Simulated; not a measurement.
# Atoms in Bi₂TeO₆

Bi₂TeO₆, orthorhombic, space group Cmce (No. 64), with a = 5.388 Å, b = 16.573 Å and c = 5.404 Å. This is the relaxed structure, by PBEsol.

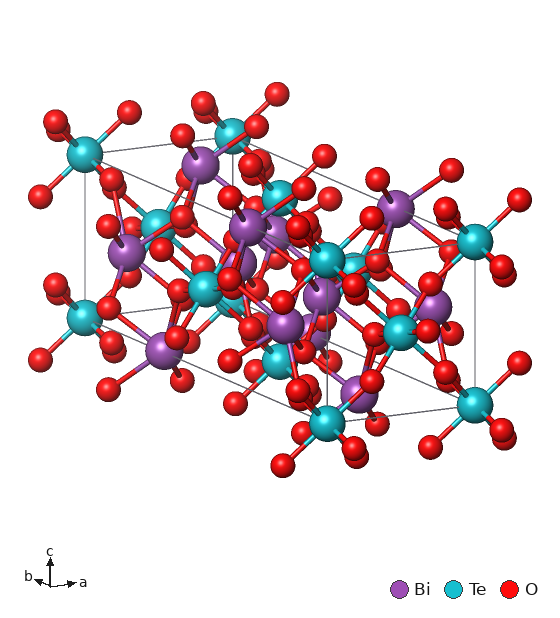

The frame is the conventional cell. Atoms beyond the cell are drawn where they complete the neighbours of those inside.

**How many O atoms surround each Bi, and how far away?** Five O, four at 2.26–2.34 Å and one at 2.44 Å.

**How many O atoms surround each Te, and how are they arranged?** Six O, at the corners of an octahedron, 1.88–1.98 Å away.

The run says nothing on whether this crystal structure is the stable one.

Cost of the run (cell relaxation, PBEsol, Bi2TeO6, 18 atoms, k-mesh 5×5×5, cutoff 420 eV): 81 s of wall time on 4 threads of Arm Neoverse V2, shared host.
